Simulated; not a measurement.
# The hydrogen interstitial H_i (bond centre, by P) in BP (F-43m) at charge +1, part 2 of 2

Wanted: the geometry of H_i (bond centre, by P) at charge +1 in BP (F-43m), and the states that it brings. We take a cell of 54 host atoms with 1 H put in.

Plane-wave PAW DFT, PBE; relaxation and single points of a defect supercell at fixed charge in a uniform background.

So far. Step 2 (Relaxation, PBE): Among the bonds that opened: P10–B35 1.97 to 2.77 Å.

## Step 3: Single point

Level of this step: plane-wave PAW DFT, PBE; single point of a charged defect supercell on the structure relaxed with PBE; PAW set soft_1.

The relaxed structure is kept and the sampling changed to a 2×2×2 shifted mesh. This run also reports how far each state near the gap is spread.

The sampling is now a 2×2×2 shifted mesh.

The input, qp1.point/input.yaml:

```yaml
crystal:
  checkpoint: "../qp1.relax_smeared.run"
  host: checkpoint
total_charge: 1
basis:
  ecutwfc: 420
  xc_grid: 2
hamiltonian:
  xc: pbe
  pseudopotentials: { kind: paw, paw: { folder: soft_1 } }
kpoints:
  mp_grid: { grid: [2, 2, 2], shift: [0.5, 0.5, 0.5] }
scf:
  occupations: { method: fermi_dirac, width: 0.01 }
  max_iter: 60
output:
  forces: true
  eigenvalues: true
  charged_corrections:
    epsilon: 9.31
    static_epsilon: 9.42
    defect_position: [0.291667, 0.625, 0.625]
  eigenstates: { localisation: true }
  populations: true
  band_densities: [{ bands: [v1, v1] }, { bands: [c1, c1] }]
  write_density: true
  write_potential: true
  volumetric_format: npy
checkpoint:
  read: "../qp1.relax_smeared.run"
  write: "../qp1.point.run"
  compress: false
  write_wavefunctions: false
  write_every: 100000
```

Launch:

```bash
$ dft run input.yaml --threads 4 --pin off --max-ram 7536MiB --backend cpu --events-out ev --progress --plain --runs-dir out
```

Numbers of over 12 decimals in the logs are rounded to 6 here.

What it wrote:

```text
[...]
crystal.checkpoint: the structure is that of <dir>, a `relax` run, at its step 15: its result, under pbe at a charge of 1 e; 55 atoms read, 0 with a starting moment; crystal.structure_sha256 for this input is
[...]
Crystal: 55 atoms, lattice volume = 635.029 Å³
Basis set: ecut = 420 eV, 12339 PW (Γ), exchange–correlation on 144×144×144 points (8 copies of the dense FFT grid, shifted against one another)
Bands: 163, of which v1, the nominal top of the filled ones, is band 108 counted from 1 (107 counted from 0)
Symmetry: 1 space group operations
[...]
k-points: 4 of 8 (time reversal used)
[...]
Stability of the state it starts from, as read at its close in the unpolarized treatment: not read negative (Ritz values of 1 − χ₀K, real part plus size of imaginary part, from 1.0 to 1.3, by its mixing steps under no symmetry)
[...]
iter 1 solved again at ethr=2.92e-4 eV; its pass at ethr=3.10e-3 eV (dr2=6.31e-1 eV) is discarded
[...]
SCF iter   7: F=-24659.125169 eV  HF=-24659.125169 eV  |F-HF|=8.37e-11  |Δ(HF+E_count)|=   8.08e-7  Δρ=2.45e-6  dr2=6.11e-8  ethr=4.63e-11  ⟨swp⟩=17.2  Hψ=5550  notcnv=0
SCF 1 converged in 7 iterations: F = -24659.125169 eV  dr2 = 6.11e-8
[...]
SCF converged after 7 iterations
Free energy (F): -24659.125169 eV
[...]
Internal energy: -24659.125169 eV  (E = F + TS)
E sigma→0 (E₀):  -24659.125169 eV
Fermi energy:    9.306334 eV
[...]
--- Forces (eV/Å), atoms counted from 1 ---
  atom   1  B     -0.15391420    -0.09155026    -0.09169602
  atom   2  P      0.31428811     0.16659673     0.16672390
  [... 7 atoms left out ...]
  atom  10  P      0.88432211     0.88062264     0.87750846
  [... 1 atom left out ...]
  atom  12  P     -0.17914667    -0.17761531    -0.22845883
  [... 3 atoms left out ...]
  atom  16  P     -0.17903547    -0.22356412    -0.17770139
  atom  17  B      0.38865817    -0.39810071    -0.39871197
  [... 7 atoms left out ...]
  atom  25  B     -0.08183383    -0.04867960    -0.12755494
  [... 2 atoms left out ...]
  atom  28  P     -0.21578486    -0.17656214    -0.17665339
  atom  29  B     -0.39523113     0.38999929    -0.39750883
  [... 3 atoms left out ...]
  atom  33  B     -0.39419719    -0.39605611     0.39088865
  [... 1 atom left out ...]
  atom  35  B      0.44201438     0.45958797     0.47138524
  [... 19 atoms left out ...]
  atom  55  H     -0.95228314    -0.95829036    -0.96160537
  max |Σ_I F_I| component: 5.29e-5 eV/Å
--- Charged-cell corrections in eV (Makov–Payne, q = +1.000 e, ε = 9.310 of the electrons, 9.420 with the ions) ---
[...]
E_corr1          = +0.259865  (monopole, q²α_M/2εL)
  F Makov-Payne    = n/a  (the rows are of the electrons' constant alone; dft place-levels tells what screens the charge)
[...]
--- Band table (eV) ---
[...]
[... further k-points left out ...]
--- Löwdin populations: 55 sites ---
  site symbol       q [e]
     0      B      3.6200
     1      P      4.2995
  [... 7 atoms left out ...]
     9      P      4.0941
  [... 1 atom left out ...]
    11      P      4.2730
  [... 3 atoms left out ...]
    15      P      4.2733
    16      B      3.6456
  [... 7 atoms left out ...]
    24      B      3.6178
  [... 2 atoms left out ...]
    27      P      4.2739
    28      B      3.6458
  [... 3 atoms left out ...]
    32      B      3.6459
  [... 1 atom left out ...]
    34      B      3.5074
  [... 19 atoms left out ...]
    54      H      0.9496
  spilling = 0.007832 (of n_electrons = 216.000000)
--- Band densities, each state counted as filled ---
  window                                       electrons  max residual (eV)  cut levels
  bands: [v1, v1]                               2.000000             2.5e-9           1
  bands: [c1, c1]                               2.000000             2.2e-4           0
```

Elapsed: 29 s, on 4 threads of Arm Neoverse V2, shared host; peak memory 2.1 GiB; 1.8 min of CPU time.

Reading the cycles: dr2 is the Hartree energy of the density residual (eV), the measure of convergence; HF is the Harris–Foulkes estimate of the energy, which meets the free energy F at convergence.

Under PBE at a 2×2×2 shifted mesh the largest force component on this structure is 0.96 eV/Å, so it isn't at rest in these settings.

States next to the filling edge at the first k-point, on the run's own zero (eigenstates.tsv). The participation number counts the atoms that a state is spread over, of 55; bands count from 0.

```tsv
spin	band	energy (eV)	occupation	participation	largest share on	share
both	102	7.712	2.00	46.4	B13	0.03
both	103	8.015	2.00	52.3	B7	0.03
both	104	8.015	2.00	52.3	B3	0.03
both	105	8.224	2.00	51.2	B9	0.03
both	106	8.888	2.00	52.2	B21	0.03
both	107	8.888	2.00	52.2	B37	0.02
both	108	9.718	0.00	11.1	P10	0.25
both	109	10.807	0.00	53.3	B33	0.03
both	110	10.807	0.00	53.3	B17	0.03
both	111	10.825	0.00	46.3	B35	0.07
both	112	11.150	0.00	50.5	P18	0.03
```

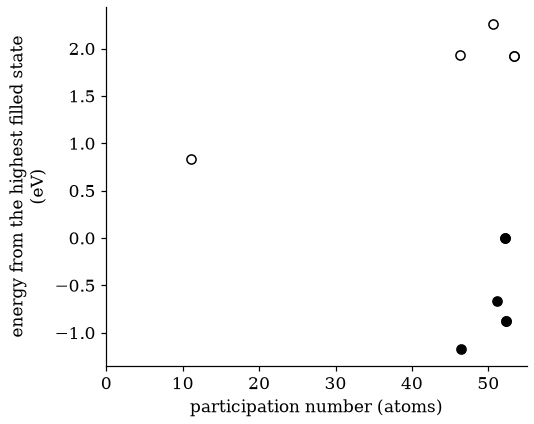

States next to the filling edge at the first k-point: energy against spread. Filled marks are occupied, open marks empty.

Under PBE at the first k-point of a 2×2×2 shifted mesh, the highest filled state is spread over 52 of 55 atoms, and the lowest empty one, 0.83 eV above it, is spread over 11 of 55 atoms.

Löwdin populations of the atoms near the centre, and their excess over far atoms of the same element, which can also hold differences between inequivalent host sites (the log counts sites from 0):

```tsv
atom	distance from the centre (Å)	electrons	excess
H55	0.15	0.950	-
B35	1.35	3.507	-0.112
P10	1.42	4.094	-0.200
B29	2.51	3.646	0.026
B33	2.51	3.646	0.026
B17	2.51	3.646	0.026
P28	2.55	4.274	-0.020
P12	2.56	4.273	-0.021
```

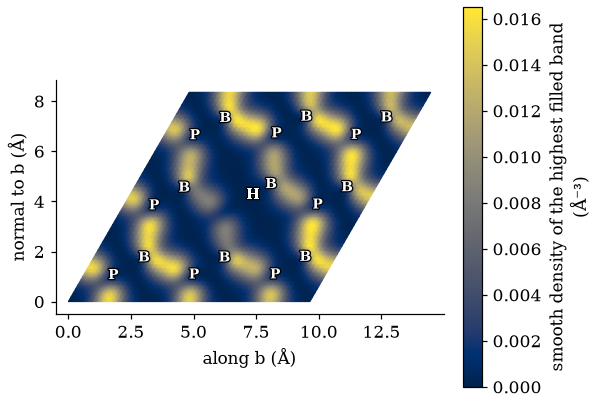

Smooth density of the highest filled band in the bc plane at fractional x = 0.292, through the centre, with atoms of P and B and H within 0.45 Å of it.

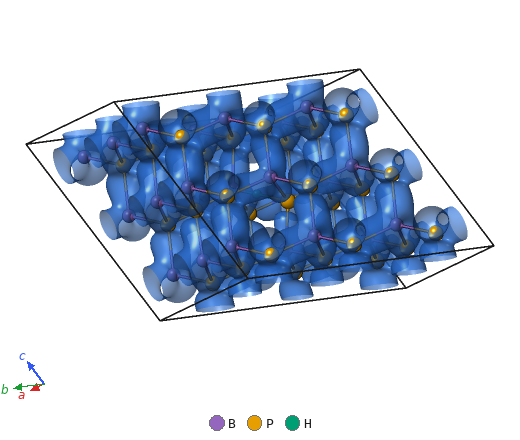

Surface of smooth density of the highest filled band = 0.0047 Å⁻³, which holds about 70 % of the integral of its size.

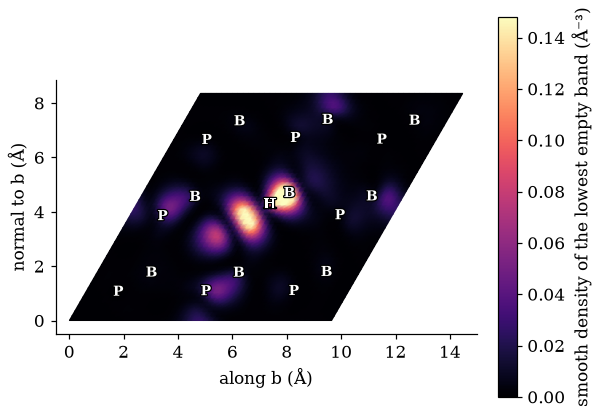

Smooth density of the lowest empty band in the bc plane at fractional x = 0.292, through the centre, with atoms of P and B and H within 0.45 Å of it.

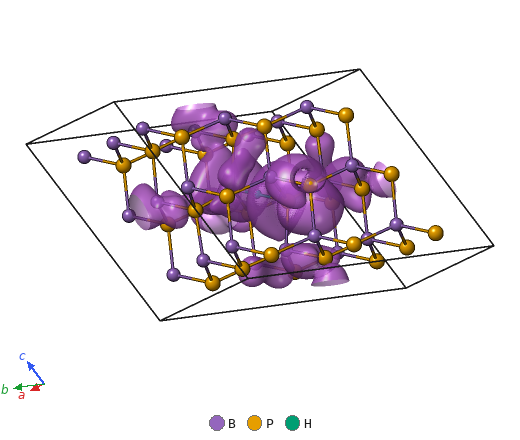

Surface of smooth density of the lowest empty band = 0.0062 Å⁻³, which holds about 70 % of the integral of its size.

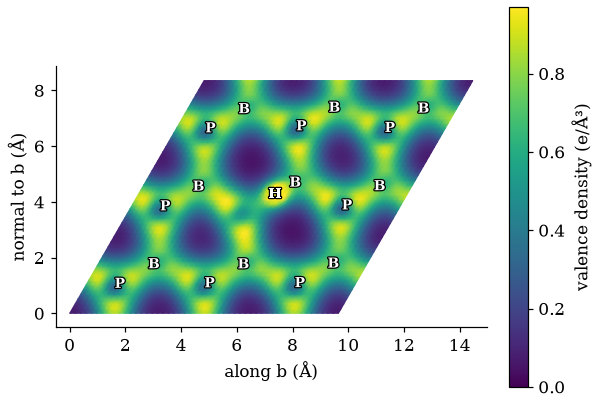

Valence density in the bc plane at fractional x = 0.292, through the centre, with atoms of P and B and H within 0.45 Å of it. It is the smooth field of the valence electrons, not physical close to the nuclei.

From the caveats of place-levels on the PBE run of this state at a 2×2×2 shifted mesh, each cut to its opening words:

- charge +1: the host's ions (past the first shell or, of a walk that freed a part, those that it held) aren't shown at rest: they stand up to 0.088 Å off their sites, 8.01 [...]

## Step 4: Results

```yaml
charge: +1
total_moment: none, the run has no spin polarisation
energy_gained_in_the_first_finished_relaxation_of_this_state_as_set_up: 8.87 eV, from the start as set up
largest_displacement_from_the_places_given_at_the_start: 0.44 Å
neighbours_of_h55: B 1.20, P 1.57, P 2.45, P 2.46, P 2.46, B 2.60, B 2.61, B 2.61 Å
correction_by_place_levels_image_charge_and_alignment_pbe: 0.25 eV
highest_filled_state_at_the_first_k_point: spread over 52 of 55 atoms
lowest_empty_state_at_the_first_k_point: 0.83 eV above it, spread over 11 of 55 atoms
```

**Reading.** At charge +1 the cell relaxes by 8.87 eV from its start (a figure that depends in part on that start) in its first finished relaxation; after the last one (PBE) atoms stand up to 0.44 Å from the places given at the start; at the first k-point the highest filled state is spread over 52 of 55 atoms and the lowest empty one lies 0.83 eV above it. place-levels (PBE) holds charge +1 at 0 μB (lowest) and 2 μB (0.98 eV over the lowest), and puts (+1/−1) at 0.90 eV above the valence top, with a gap of 1.25 eV. The energy fell by 8.866 eV from the randomly displaced start; against the sites as typed, P10 ends farthest off, by 0.44 Å, once the mean shift is taken out. Against a neutral run at the same places, place-levels reads the difference in charge as narrow (1.02 Å where it is widest against the cell, wide from 1.36 Å); the carrier so read can be that of either run. Keep in mind: PBE makes the gap too small and tends to spread out bound carriers; force components of up to 0.96 eV/Å remain in a run at the final settings.

[Logs are printed without paths, hosts, clocks, repeated set-up lines and the standing remarks that a program may print on its own settings, such as how far it seeks lower states.]

[Hosts, paths, dates, database ids (printed as entryN), source tags and the programs' standing remarks are cut or masked in the printed files.]

[A defect's name tells the site on which it was built; relaxed atoms can leave that site.]

[For some hosts the program warned that the k-mesh of the response run may be too coarse for force constants and the static dielectric constant; such warnings are not shown here.]
